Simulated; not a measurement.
**Charge state −1 of V_F in KF (Fm-3m)**

How does the lattice of KF (Fm-3m) respond to V_F at charge −1, and which states lie at the filling edge? The model is a cell of 54 host atoms with 1 F taken out.

Method: plane-wave PAW DFT, PBEsol and HSE06; relaxation and single points of a defect supercell at fixed charge in a uniform background.

## Step 1: Starting point

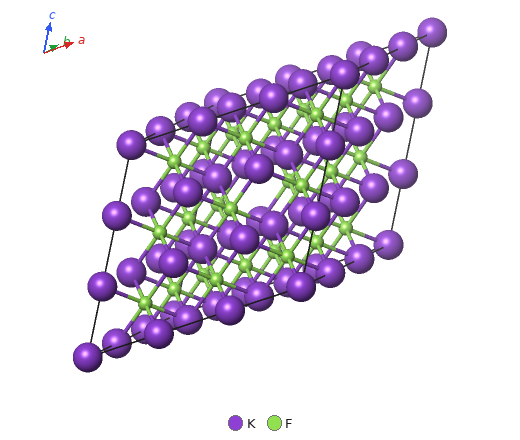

The starting structure, seen slightly off an axis (potassium purple, fluorine green). Bonds to atoms that aren't drawn are left out. Some periodic images of atoms are drawn too.

The cell holds 53 atoms: 27 K and 26 F. Cell: a = 11.262 Å, b = 11.262 Å, c = 11.262 Å, α = 60.0°, β = 60.0°, γ = 60.0°. It derives from KF (space group Fm-3m). Nearest the centre at fractional (0.500, 0.500, 0.500): K28 at 2.65 Å, K32 at 2.65 Å, K44 at 2.65 Å, K34 at 2.65 Å, K50 at 2.65 Å, K46 at 2.65 Å, F12 at 3.75 Å, F24 at 3.75 Å. The cell carries charge −1.

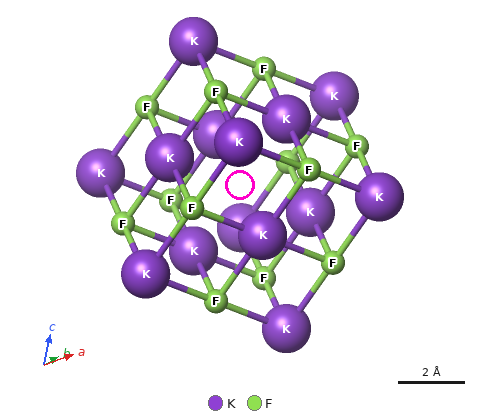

The atoms within 5 Å of the centre. A ring marks the centre wherever it is empty.

As a file:

```xyz
53
Lattice="0.0000 7.9632 7.9632 7.9632 0.0000 7.9632 7.9632 7.9632 0.0000" Properties=species:S:1:pos:R:3 pbc="T T T"
K     0.0000    0.0000    0.0000
F     2.6544    2.6544    2.6544
K     2.6544    2.6544    0.0000
F     5.3088    5.3088    2.6544
K     5.3088    5.3088    0.0000
F     7.9632    7.9632    2.6544
K     2.6544    0.0000    2.6544
F     5.3088    2.6544    5.3088
K     5.3088    2.6544    2.6544
F     7.9632    5.3088    5.3088
K     7.9632    5.3088    2.6544
F    10.6177    7.9632    5.3088
K     5.3088    0.0000    5.3088
F     7.9632    2.6544    7.9632
K     7.9632    2.6544    5.3088
F    10.6177    5.3088    7.9632
K    10.6177    5.3088    5.3088
F    13.2721    7.9632    7.9632
K     0.0000    2.6544    2.6544
F     2.6544    5.3088    5.3088
K     2.6544    5.3088    2.6544
F     5.3088    7.9632    5.3088
K     5.3088    7.9632    2.6544
F     7.9632   10.6177    5.3088
K     2.6544    2.6544    5.3088
F     5.3088    5.3088    7.9632
K     5.3088    5.3088    5.3088
K     7.9632    7.9632    5.3088
F    10.6177   10.6177    7.9632
K     5.3088    2.6544    7.9632
F     7.9632    5.3088   10.6177
K     7.9632    5.3088    7.9632
F    10.6177    7.9632   10.6177
K    10.6177    7.9632    7.9632
F    13.2721   10.6177   10.6177
K     0.0000    5.3088    5.3088
F     2.6544    7.9632    7.9632
K     2.6544    7.9632    5.3088
F     5.3088   10.6177    7.9632
K     5.3088   10.6177    5.3088
F     7.9632   13.2721    7.9632
K     2.6544    5.3088    7.9632
F     5.3088    7.9632   10.6177
K     5.3088    7.9632    7.9632
F     7.9632   10.6177   10.6177
K     7.9632   10.6177    7.9632
F    10.6177   13.2721   10.6177
K     5.3088    5.3088   10.6177
F     7.9632    7.9632   13.2721
K     7.9632    7.9632   10.6177
F    10.6177   10.6177   13.2721
K    10.6177   10.6177   10.6177
F    13.2721   13.2721   13.2721
```

The host's dielectric constants go in as inputs: 2.02 for the electrons alone, 6.21 with the ions, from a response run on this crystal (DFPT, PBEsol) at that run's own cell.

The cell's shortest repeat is 11.3 Å.

## Step 2: Geometry, PBEsol

Random displacements of about 0.05 Å break the site symmetry at the start, so that the relaxation can reach a distorted minimum if there is one. Forces are taken at one point at (¼, ¼, ¼). The cell holds 1 electron more than the neutral one, with a uniform background that keeps it neutral on the whole.

The input, qm1.relax/input.yaml:

```yaml
crystal:
  lattice:
    - [0.0, 2.6544134, 2.6544134]
    - [2.6544134, 0.0, 2.6544134]
    - [2.6544134, 2.6544134, 0.0]
  atoms:
    - { symbol: K, position: [0.0, 0.0, 0.0] }
    - { symbol: F, position: [0.5, 0.5, 0.5] }
  supercell: [3, 3, 3]
  defects: [{ vacancy: 27 }]
total_charge: -1
basis:
  ecutwfc: 420
  xc_grid: 2
hamiltonian:
  xc: pbesol
  pseudopotentials: { kind: paw, paw: { folder: soft_1 }, xc_functional: pbe }
kpoints:
  mp_grid: { grid: [1, 1, 1], shift: [0.25, 0.25, 0.25] }
scf:
  occupations: { method: fixed }
  max_iter: 60
output:
  forces: true
  charged_corrections:
    epsilon: 2.02
    static_epsilon: 6.21
    defect_position: [0.5, 0.5, 0.5]
relax:
  f_tol: 0.02
  max_steps: 60
  random_displacement: { amplitude: 0.05, seed: 7423 }
checkpoint:
  write: "../qm1.relax.run"
  compress: false
  write_wavefunctions: true
  write_every: 100000
```

Started as:

```
$ dft run input.yaml --threads 4 --pin off --max-ram 14131MiB --backend cpu --events-out ev --progress --plain --runs-dir out
```

Numbers of over 12 decimals in the logs are rounded to 6 here.

The program printed:

```text
[... repeated set-up lines and file paths are left out, and long positions are rounded to six places ...]
Engine: dft, aarch64-unknown-linux-gnu
Pseudopotentials: kind: paw
Pseudopotential: K, paw, valence charge 9, recommended cutoff 420 eV (normal), soft_1/K.paw
Pseudopotential: F, paw, valence charge 7, recommended cutoff 420 eV (normal), soft_1/F.paw
Functional definition: PBEsol
  exchange = pbesol_x
  correlation = pbesol_c
Crystal: 53 atoms, lattice volume = 1009.949 Å³
Basis set: ecut = 420 eV, 19795 PW (Γ), exchange–correlation on 160×160×160 points (8 copies of the dense FFT grid, shifted against one another)
Bands: 266, of which v1, the nominal top of the filled ones, is band 213 counted from 1 (212 counted from 0)
Symmetry: 1 space group operations
k-points: 1
Non-local potential: K, projectors of the file, l = 0: 3, l = 1: 2, l = 2: 2
Non-local potential: F, projectors of the file, l = 0: 2, l = 1: 2, l = 2: 1
PAW form: soft (Blöchl's): semilocal exchange-correlation on the pseudo side does not see the compensation charge
PAW frozen core: K, regenerated for the run's functional, and the local potential with it (the file was generated under x = pbe(κ = 0.804, μ = 0.219515), c = pbe(β = 0.066725))
PAW frozen core: F, regenerated for the run's functional, and the local potential with it (the file was generated under x = pbe(κ = 0.804, μ = 0.219515), c = pbe(β = 0.066725))
PAW one-centre angular grid: K, 110 points (default); XC on 64 Gauss nodes
PAW one-centre angular grid: F, 110 points (default); XC on 64 Gauss nodes
Initial density: superposition of atomic densities (chi_scale 0.1, normalization cell, long waves kept (reshape's long-wave potential 0.45 eV rms))
Initial wavefunctions: pseudopotential atomic-orbital guess
Functional: x = pbesol(κ = 0.804, μ = 0.123457), c = pbesol(β = 0.046)
SCF iter   1: F=—  HF=-61908.657998 eV  |F-HF|=—  |Δ(HF+E_count)|=         —  Δρ=2.29e-1  dr2=4.78e2  ethr=3.10e-3  ⟨swp⟩=6.0  Hψ=771  notcnv=0  defer=50
preconditioner: auto → Resta (q_TF=auto, 2.363 Å⁻¹)  ε∞=3.3  [insulator: Δε(μ)=1.890 eV  Ē_g=14.944 eV  n_scr=228 (ndim 8)  ℏωp=22.5 eV  f_vac=0.000  ε∞_Penn≈3.3]
SCF iter   2: F=—  HF=-61823.722622 eV  |F-HF|=—  |Δ(HF+E_count)|=    8.49e1  Δρ=1.18e-1  dr2=7.47e1  ethr=3.10e-3  ⟨swp⟩=4.0  Hψ=588  notcnv=0  defer=49
SCF iter   3: F=—  HF=-61805.238146 eV  |F-HF|=—  |Δ(HF+E_count)|=    1.85e1  Δρ=2.69e-2  dr2=6.19e0  ethr=3.10e-3  ⟨swp⟩=2.0  Hψ=474  notcnv=0  defer=49
SCF iter   4: F=—  HF=-61804.694838 eV  |F-HF|=—  |Δ(HF+E_count)|=   5.43e-1  Δρ=9.46e-3  dr2=8.43e-1  ethr=1.45e-3  ⟨swp⟩=2.0  Hψ=474  notcnv=0  defer=49
SCF iter   5: F=—  HF=-61804.630086 eV  |F-HF|=—  |Δ(HF+E_count)|=   6.48e-2  Δρ=1.75e-3  dr2=3.28e-2  ethr=1.98e-4  ⟨swp⟩=2.0  Hψ=298  notcnv=0  defer=51
SCF iter   6: F=—  HF=-61804.647244 eV  |F-HF|=—  |Δ(HF+E_count)|=   1.72e-2  Δρ=9.43e-4  dr2=6.41e-3  ethr=7.71e-6  ⟨swp⟩=4.0  Hψ=457  notcnv=0  defer=51
SCF iter   7: F=—  HF=-61804.649395 eV  |F-HF|=—  |Δ(HF+E_count)|=   2.15e-3  Δρ=4.60e-4  dr2=1.68e-3  ethr=1.50e-6  ⟨swp⟩=3.0  Hψ=405  notcnv=0  defer=51
SCF iter   8: F=—  HF=-61804.649734 eV  |F-HF|=—  |Δ(HF+E_count)|=   3.39e-4  Δρ=1.43e-4  dr2=3.20e-4  ethr=3.95e-7  ⟨swp⟩=2.0  Hψ=404  notcnv=0  defer=51
SCF iter   9: F=—  HF=-61804.649837 eV  |F-HF|=—  |Δ(HF+E_count)|=   1.04e-4  Δρ=4.88e-5  dr2=3.18e-5  ethr=7.50e-8  ⟨swp⟩=2.0  Hψ=296  notcnv=0  defer=51
SCF iter  10: F=-61804.649848 eV  HF=-61804.649849 eV  |F-HF|=6.95e-7  |Δ(HF+E_count)|=   1.13e-5  Δρ=1.18e-5  dr2=1.04e-6  ethr=2.35e-9  ⟨swp⟩=4.0  Hψ=711  notcnv=0
SCF 1 converged in 10 iterations: F = -61804.649848 eV  dr2 = 1.04e-6
  greatest PAW one-centre occupation: 0.987 electrons in one spin orbital (limit 2), on the K atom at site 33 (counted from 0), in its partial waves of l = 0
relax step   1: F+E_penalty+E_count = -61804.64984795 eV  Δ(F+E_penalty+E_count) = +0.000e0 eV  max|allowed force component| = 3.553e-1 eV/Å  Δτ_max = 0.0000 Å  (10 SCF iters, dr2 threshold 1.00e-5 eV, accepted)
[... the SCF cycles and remarks between the steps are left out from here to the last step ...]
relax step   2: F+E_penalty+E_count = -61804.86261863 eV  Δ(F+E_penalty+E_count) = -2.128e-1 eV  max|allowed force component| = 2.533e-1 eV/Å  Δτ_max = 0.1964 Å  (7 SCF iters, dr2 threshold 7.89e-6 eV, accepted)
relax step   3: F+E_penalty+E_count = -61804.92485274 eV  Δ(F+E_penalty+E_count) = -6.223e-2 eV  max|allowed force component| = 1.194e-2 eV/Å  Δτ_max = 0.0827 Å  (7 SCF iters, dr2 threshold 4.01e-6 eV, accepted)
iter 1 solved again at ethr=9.38e-11 eV; its pass at ethr=3.10e-3 eV (dr2=4.00e-7 eV) is discarded
SCF iter   1: F=—  HF=-61804.924911 eV  |F-HF|=—  |Δ(HF+E_count)|=         —  Δρ=5.84e-6  dr2=4.00e-7  ethr=9.38e-11  ⟨swp⟩=1.0  Hψ=697  notcnv=0  defer=49
SCF iter   2: F=—  HF=-61804.924853 eV  |F-HF|=—  |Δ(HF+E_count)|=   5.86e-5  Δρ=2.95e-6  dr2=1.36e-7  ethr=9.38e-11  ⟨swp⟩=2.0  Hψ=430  notcnv=0  defer=49
SCF iter   3: F=-61804.924853 eV  HF=-61804.924853 eV  |F-HF|=3.42e-8  |Δ(HF+E_count)|=   1.10e-7  Δρ=1.98e-6  dr2=5.21e-8  ethr=2.35e-11  ⟨swp⟩=4.0  Hψ=674  notcnv=0
SCF 4 converged in 3 iterations: F = -61804.924853 eV  dr2 = 5.21e-8
relax step   4: F+E_penalty+E_count = -61804.92485286 eV  Δ(F+E_penalty+E_count) = -1.161e-7 eV  max|allowed force component| = 1.196e-2 eV/Å  Δτ_max = 0.0000 Å  (3 SCF iters, accepted)
NSCF: frozen V_eff on 1 k-points
the search or the solves at the SCF's close seem to have found levels that the self-consistency loop had missed (the run counts 2). By its estimate they hold under 1e-12 electrons; where the run keeps them, the occupations were computed again with them
SCF converged after 3 iterations
Free energy (F): -61804.924853 eV
Harris-Foulkes:  -61804.924853 eV  (|F-HF|=3.42e-8)
Internal energy: -61804.924853 eV  (E = F + TS)
E sigma→0 (E₀):  -61804.924853 eV
Fermi energy:    7.055533 eV
--- Per-component energies (eV) ---
  E_band       = -3331.434114
  E_kinetic    = 12047.013236
  E_local      = -29893.990798  (includes V_loc(G=0)·N_el)
  E_nonlocal   = 2640.381051
  E_hartree    = 10794.861260
  E_xc         = -5620.575225
  E_vxc        = -7027.001303  (∫ρ·V_xc dr)
  E_paw        = -25719.820383  (= ΣΔE_a)
  E_vpaw       = -2687.574170  (= ΣTr[D̂ρ^β])
  E_aug_tail   = 0.017988  (compensation charges beyond the density's cutoff)
  E_ewald      = -26056.828394
  E_core_change = 4.016412  (= ΣΔE_core)
  E_smearing   = -0.000000  (= −TS)
  E_closure    = 0.000000  (closes the sum)
  E_deformation_potential = -12.965376  (in the stress; not in F)
  Σ components = -61804.924853   (vs F -61804.924853, Δ=0.00e0)
--- Forces (eV/Å), atoms counted from 1 ---
  atom   1  K      0.00039229    -0.00039859    -0.00134899
  atom   2  F     -0.00183505    -0.00168714    -0.00101295
  [... 9 atoms left out ...]
  atom  12  F      0.00084652     0.00584330    -0.00069020
  [... 3 atoms left out ...]
  atom  16  F      0.00240926    -0.00774116     0.00041231
  [... 11 atoms left out ...]
  atom  28  K     -0.00226669     0.00085517     0.00002241
  atom  29  F      0.00336206     0.00001548    -0.00494422
  [... 1 atom left out ...]
  atom  31  F     -0.00160136     0.00123073     0.01091704
  atom  32  K     -0.00047172     0.00328811    -0.00414399
  [... 1 atom left out ...]
  atom  34  K      0.00205266     0.00406991     0.00513315
  [... 9 atoms left out ...]
  atom  44  K      0.00263045     0.00232644     0.00112863
  [... 1 atom left out ...]
  atom  46  K     -0.00646217    -0.00262281     0.00438089
  [... 3 atoms left out ...]
  atom  50  K      0.00790118     0.00278136    -0.00390475
  [... 3 atoms left out ...]
  max |Σ_I F_I| component: 1.30e-5 eV/Å
--- Charged-cell corrections in eV (Makov–Payne, q = -1.000 e, ε = 6.210) ---
  F (periodic)     = -61804.924853  (uncorrected; the corrections below are reported, never added to it)
  E_corr1          = +0.333762  (monopole, q²α_M/2εL)
  F Makov-Payne    = -61804.591091  (F + E_corr1; no measured alignment; for a localised charge, not one spread in a band: unchecked)
  no potential alignment in this run, which stands beside a crystal: run the host's input off dft write-host-input, and read the two finished runs by dft place-levels (neither reads a slab, a wire or a sheet, whose cell leaves a vacuum)
--- Band table (eV) ---
  k-point 0: bands = ["-24.5056", "-24.4611", "-24.4413", "-24.4402", [... 258 left out ...] "11.7798", "11.8439", "11.8452", "11.9133"]
--- Relaxed structure (4 steps of the walk, 4 accepted, 0 SCFs on fresh bases) ---
  F+E_penalty+E_count = -61804.92485286 eV   max|allowed force component| = 1.196e-2 eV/Å
  atoms:
    - { symbol: K, position: [0.000640, 0.000850, -0.000325] }
    - { symbol: F, position: [0.167159, 0.167314, 0.166037] }
    [... 9 atoms left out ...]
    - { symbol: F, position: [0.161998, 0.500881, 0.837936] }
    [... 3 atoms left out ...]
    - { symbol: F, position: [0.162591, 0.838633, 0.499863] }
    [... 11 atoms left out ...]
    - { symbol: K, position: [0.328701, 0.329118, 0.671418] }
    - { symbol: F, position: [0.500939, 0.500786, 0.837846] }
    [... 1 atom left out ...]
    - { symbol: F, position: [0.500172, 0.838816, 0.161577] }
    - { symbol: K, position: [0.328839, 0.672673, 0.327741] }
    [... 1 atom left out ...]
    - { symbol: K, position: [0.328600, 0.672533, 0.671302] }
    [... 9 atoms left out ...]
    - { symbol: K, position: [0.672175, 0.329049, 0.328125] }
    [... 1 atom left out ...]
    - { symbol: K, position: [0.672252, 0.328902, 0.671752] }
    [... 3 atoms left out ...]
    - { symbol: K, position: [0.672457, 0.672480, 0.327568] }
    [... 3 atoms left out ...]
```

Wall time 48 s (4 threads of Arm Neoverse V1, shared host); peak memory 1.7 GiB.

Relaxation path:

| step | energy less that of the first step (eV) | largest force component (eV/Å) |
| --- | --- | --- |
| 1 | 0.0000 | 0.3553 |
| 2 | -0.2128 | 0.2533 |
| 3 | -0.2750 | 0.0119 |
| 4 | -0.2750 | 0.0120 |

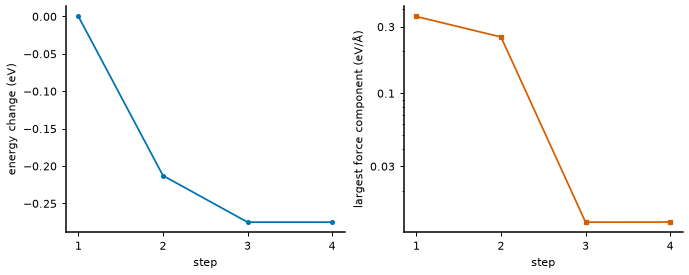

Energy and largest force along the relaxation.

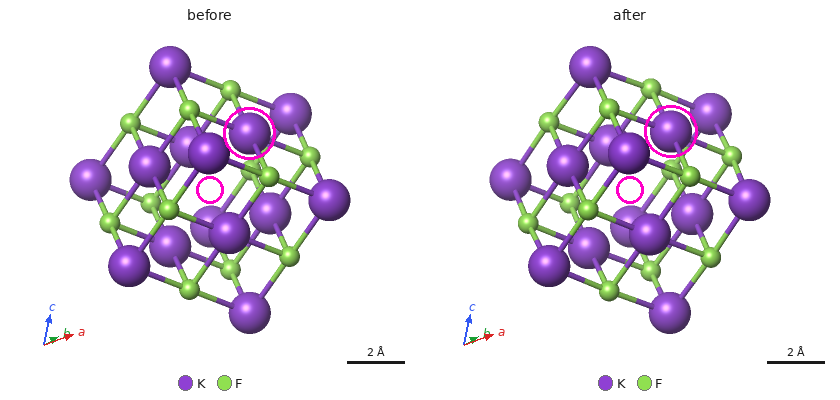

Before and after: the atoms that start within 5 Å of the centre. K46, which moves most, is ringed if it is among them. A ring with no atom in it marks the empty centre.

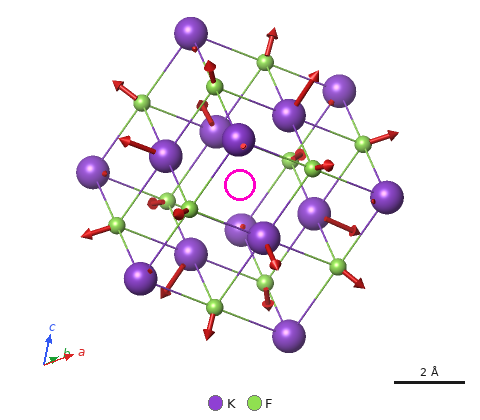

Displacements in the relaxation from the typed sites near the centre, exaggerated, the mean shift taken out; the longest in the cell stands for 0.08 Å. A ring marks the centre wherever it is empty.

The atoms that moved most (Å, from the sites as typed, ahead of the random displacement, the mean shift of all atoms taken out):

| atom | dx | dy | dz | length |
| --- | --- | --- | --- | --- |
| K46 | 0.002 | 0.083 | -0.001 | 0.083 |
| K32 | 0.000 | -0.083 | 0.001 | 0.083 |
| K50 | -0.003 | -0.002 | 0.082 | 0.082 |
| K28 | 0.001 | -0.001 | -0.081 | 0.081 |
| K34 | 0.080 | -0.003 | -0.002 | 0.081 |
| K44 | -0.079 | 0.000 | -0.001 | 0.079 |
| F33 | 0.044 | -0.001 | 0.040 | 0.059 |
| F10 | -0.004 | -0.038 | -0.044 | 0.058 |

The largest force component ends at 0.0120 eV/Å, within the tolerance of 0.02 eV/Å. The energy fell by 0.28 eV, counted from the randomly displaced start.

Neighbours of the ideal centre at the end:

| atom | distance (Å) |
| --- | --- |
| K28 | 2.725 |
| K44 | 2.730 |
| K32 | 2.735 |
| K34 | 2.738 |
| K46 | 2.739 |
| K50 | 2.747 |
| F22 | 3.798 |
| F10 | 3.803 |
| F26 | 3.803 |
| F24 | 3.804 |
| F12 | 3.806 |
| F16 | 3.807 |
| F39 | 3.809 |
| F43 | 3.811 |
| F31 | 3.813 |
| F29 | 3.814 |

[end of part 1 of 2]

[Logs are printed without paths, hosts, clocks, repeated set-up lines and the standing remarks that a program may print on its own settings, such as how far it seeks lower states.]

[Hosts, paths, dates, database ids (printed as entryN), source tags and the programs' standing remarks are cut or masked in the printed files.]

[A defect's name tells the site on which it was built; relaxed atoms can leave that site.]

[For some hosts the program warned that the k-mesh of the response run may be too coarse for force constants and the static dielectric constant; such warnings are not shown here.]
